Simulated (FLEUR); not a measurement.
## CoW₃: 7 runs along one coordinate

System: CoW₃ (Pm-3m, 4 atoms in the cell).
Method: Kohn-Sham DFT of a periodic cell, PBEsol, all-electron, spin-polarised (FLEUR MaX-R8.1 (later development tree)).

The 7 runs differ only in the geometry, by an even scaling of the cell at fixed fractional positions. The structure derives from a Materials Project entry.

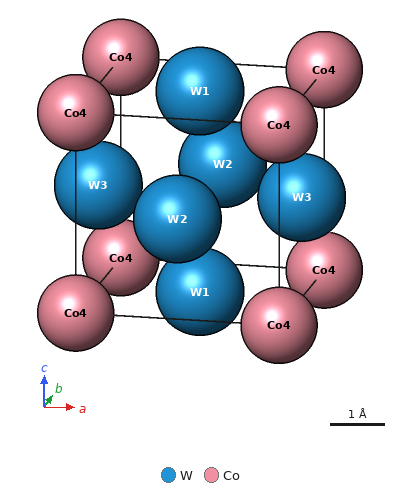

Figure 1. The structure of run 4 (spheres-only view of the cell of the calculation, seen slightly off an axis; atoms are numbered from 1 in the order of the input). An atom can appear more than once, as a periodic image.

### Input of run 4
```
<?xml version="1.0" encoding="UTF-8" standalone="no"?>
<fleurInput fleurInputVersion="0.39">
   <comment>
      CoW3                                                                                                
   </comment>
   <calculationSetup>
      <cutoffs Kmax="4.19" Gmax="13.0" GmaxXC="13.0" numbands="0"/>
      <scfLoop itmax="60" minDistance="0.00001" maxIterBroyd="15" imix="Anderson" alpha="0.05" precondParam="0.0" spinf="2.0" sdNocoIR="T"/>
      <coreElectrons ctail="T" frcor="F" kcrel="0" coretail_lmax="0"/>
      <xcFunctional name="PBEs" relativisticCorrections="F"/>
      <magnetism jspins="2"/>
      <soc l_soc="F" theta="0.0" phi="0.0" spav="F"/>
      <expertModes spex="0" secvar="F"/>
      <geometryOptimization l_f="T" forcealpha="1.0" forcemix="BFGS" epsdisp="0.0005" epsforce="0.0002"/>
      <ldaU l_linMix="F" mixParam="0.05" spinf="1.0"/>
   </calculationSetup>
   <cell>
      <bzIntegration valenceElectrons="101.0" mode="hist" fermiSmearingEnergy="0.00183747">
         <kPointListSelection listName="default-1"/>
         <!-- k-points included here -->
         <xi:include xmlns:xi="http://www.w3.org/2001/XInclude" href="kpts.xml"> </xi:include>
      </bzIntegration>
      <!-- symmetry operations included here -->
      <xi:include xmlns:xi="http://www.w3.org/2001/XInclude" href="sym.xml"> </xi:include>
      <bulkLattice scale="1.0">
         <bravaisMatrix>
            <row-1>    7.3838232626819336     0.0000000000000000     0.0000000000000000</row-1>
            <row-2>    0.0000000000000000     7.3838232626819336     0.0000000000000000</row-2>
            <row-3>    0.0000000000000000     0.0000000000000000     7.3838232626819336</row-3>
         </bravaisMatrix>
      </bulkLattice>
   </cell>
   <atomSpecies>
      <species name="Tungsten (W)" element="W" atomicNumber="74">
         <mtSphere radius="2.34" gridPoints="801" logIncrement="0.017"/>
         <atomicCutoffs lmax="10" lnonsphr="10"/>
         <electronConfig flipSpins="F">
            <coreConfig>(1s1/2) (2s1/2) (2p1/2) (2p3/2) (3s1/2) (3p1/2) (3p3/2) (4s1/2) (3d3/2) (3d5/2) (4p1/2) (4p3/2) (4d3/2) (4d5/2)</coreConfig>
            <valenceConfig>(5s1/2) (5p1/2) (5p3/2) (6s1/2) (4f5/2) (4f7/2) (5d3/2) (5d5/2)</valenceConfig>
            <stateOccupation state="(5d3/2)" spinUp="0.800000" spinDown="0.800000"/>
            <stateOccupation state="(5d5/2)" spinUp="1.200000" spinDown="1.200000"/>
         </electronConfig>
         <energyParameters s="6" p="6" d="5" f="4"/>
         <lo type="SCLO" l="0" n="5" eDeriv="0"/>
         <lo type="SCLO" l="1" n="5" eDeriv="0"/>
         <lo type="SCLO" l="2" n="5" eDeriv="2"/>
         <lo type="SCLO" l="3" n="4" eDeriv="2"/>
      </species>
      <species name="Cobalt (Co2.000" element="Co" atomicNumber="27">
         <mtSphere radius="2.34" gridPoints="801" logIncrement="0.015"/>
         <atomicCutoffs lmax="10" lnonsphr="10"/>
         <electronConfig flipSpins="F">
            <coreConfig>(1s1/2) (2s1/2) (2p1/2) (2p3/2)</coreConfig>
            <valenceConfig>(3s1/2) (3p1/2) (3p3/2) (4s1/2) (3d3/2) (3d5/2)</valenceConfig>
            <stateOccupation state="(3d3/2)" spinUp="1.5" spinDown="1.3"/>
            <stateOccupation state="(3d5/2)" spinUp="3.0" spinDown="1.2"/>
         </electronConfig>
         <energyParameters s="4" p="4" d="3" f="4"/>
         <lo type="SCLO" l="0" n="3" eDeriv="0"/>
         <lo type="SCLO" l="1" n="3" eDeriv="0"/>
         <lo type="SCLO" l="1" n="3" eDeriv="1"/>
         <lo type="SCLO" l="2" n="3" eDeriv="2"/>
         <lo type="SCLO" l="3" n="4" eDeriv="2"/>
      </species>
   </atomSpecies>
   <atomGroups>
      <atomGroup species="Tungsten (W)">
         <relPos label="                   1">1.000/2.000 1.000/2.000 .0000000000</relPos>
         <relPos label="                   2">1.000/2.000 .0000000000 1.000/2.000</relPos>
         <relPos label="                   3">.0000000000 1.000/2.000 1.000/2.000</relPos>
         <force calculate="T" relaxXYZ="TTT"/>
      </atomGroup>
      <atomGroup species="Cobalt (Co2.000">
         <relPos label="                   4">.0000000000 .0000000000 .0000000000</relPos>
         <force calculate="T" relaxXYZ="TTT"/>
      </atomGroup>
   </atomGroups>
   <output dos="F" band="F" slice="F">
      <checks vchk="F" cdinf="F"/>
      <bandDOS minEnergy="-.5*Htr" maxEnergy="0.5*Htr" sigma="0.015" storeEVData="T"/>
      <vacuumDOS vacdos="F" integ="F" star="F" nstars="0" locx1="0.0" locy1="0.0" locx2="0.0" locy2="0.0" nstm="0" tworkf="0.0"/>
      <unfoldingBand unfoldBand="F" supercellX="1" supercellY="1" supercellZ="1"/>
      <plotting iplot="0" polar="F">
         <plot TwoD="T" vec1="  1.0  0.0  0.0" vec2="  0.0  1.0  0.0" vec3="  0.0  0.0  1.0" zero="  0.0  0.0  0.0" file="plot"/>
      </plotting>
      <chargeDensitySlicing numkpt="0" minEigenval="0.0" maxEigenval="0.0" nnne="0" pallst="F"/>
      <specialOutput eonly="F"/>
      <moessbauerParams electricFieldGradient="T" isomerShift="T" coreHyperfine="T" valenceHyperfine="T"/>
      <magneticCircularDichroism mcd="F" energyLo="-10.0" energyUp="0.0"/>
   </output>
  <!-- We include the file relax.xml here to enable relaxations (see documentation) -->
  <xi:include xmlns:xi="http://www.w3.org/2001/XInclude" href="relax.xml"> <xi:fallback/> </xi:include>
</fleurInput>
```

Command:
```bash
inpgen -f crystal.txt -profile fastHighL; fleur_MPI
```

Lattice vectors (Å) and fractional positions of run 4:
```
   3.907351    0.000000    0.000000
   0.000000    3.907351    0.000000
   0.000000    0.000000    3.907351
W   0.500000  0.500000  0.000000
W   0.500000  0.000000  0.500000
W   0.000000  0.500000  0.500000
Co  0.000000  0.000000  0.000000
```

Run 6 has the same physical settings and fractional positions; its lattice vectors (Å) are:
```
   3.958769    0.000000    0.000000
   0.000000    3.958769    0.000000
   0.000000    0.000000    3.958769
```

### Results, with one run withheld

| run | volume per atom (Å³) | free energy per atom, from the lowest run given (meV) |
| --- | --- | --- |
| 1 | 14.019 | 7.84 |
| 2 | 14.317 | 0.00 |
| 3 | 14.615 | 3.66 |
| 4 | 14.914 | 18.13 |
| 5 | 15.212 | 42.19 |
| 6 | 15.510 | ? |
| 7 | 15.809 | 114.50 |

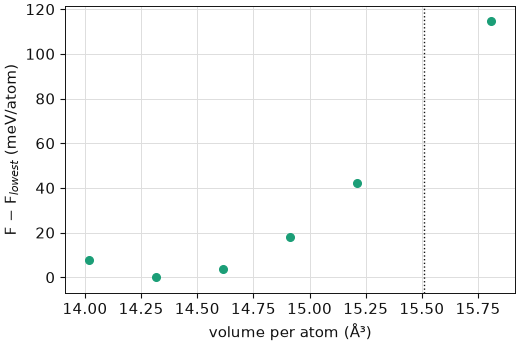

Figure 2. Free energy per atom of the runs given; the dotted line marks run 6.

Estimate the energy of run 6 from the others.

A cubic polynomial in V^(−2/3) (the Birch–Murnaghan form), fitted to the 6 runs given, misses them by at most 0.11 meV per atom. With x = V^(−2/3) − 0.16593 Å⁻², it reads F = 11.24 − 6952 x + 1.0467e+06 x² + 1.2688e+06 x³ (meV per atom). At run 6 it gives 74.46 meV per atom, and the run itself gives 74.46. The fit has its minimum at 14.364 Å³ per atom, where V d²F/dV² gives 301 GPa: the bulk modulus at this level, since symmetry fixes the shape and the positions.

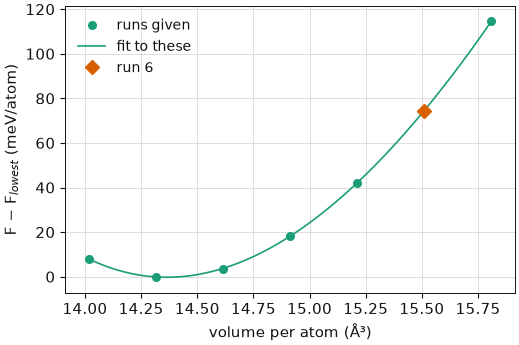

Figure 3. The fit and the withheld run.

### End of the output (run 6)
```
[...]

 Iteration:    38   Distance:       0.00437329 me/bohr^3

 Iteration:    39   Distance:       0.00183852 me/bohr^3

 Iteration:    40   Distance:       0.00145282 me/bohr^3

 Iteration:    41   Distance:       0.00056116 me/bohr^3

 Iteration:    42   Distance:       0.00057627 me/bohr^3

 Iteration:    43   Distance:       0.00012019 me/bohr^3

 Iteration:    44   Distance:       0.00011708 me/bohr^3

 Iteration:    45   Distance:       0.00011364 me/bohr^3

 Iteration:    46   Distance:       0.00005131 me/bohr^3

 Iteration:    47   Distance:       0.00004239 me/bohr^3

 Iteration:    48   Distance:       0.00003839 me/bohr^3

 Iteration:    49   Distance:       0.00003260 me/bohr^3

 Iteration:    50   Distance:       0.00003224 me/bohr^3

 Iteration:    51   Distance:       0.00001046 me/bohr^3

 Iteration:    52   Distance:       0.00000280 me/bohr^3

 ********************************************************************
 Run finished successfully
 Stop message:
   all done
 ********************************************************************
```

Notes: Spin–orbit coupling is left out, which matters for W.

Wall times with 4 atoms in the input: PBEsol equation of state (6 runs), 5.6 to 9.2 min each; PBEsol single point, 13 min. They ran on one thread of Arm Neoverse V1. Each time covers all that its run computed. The hosts were shared with other jobs.
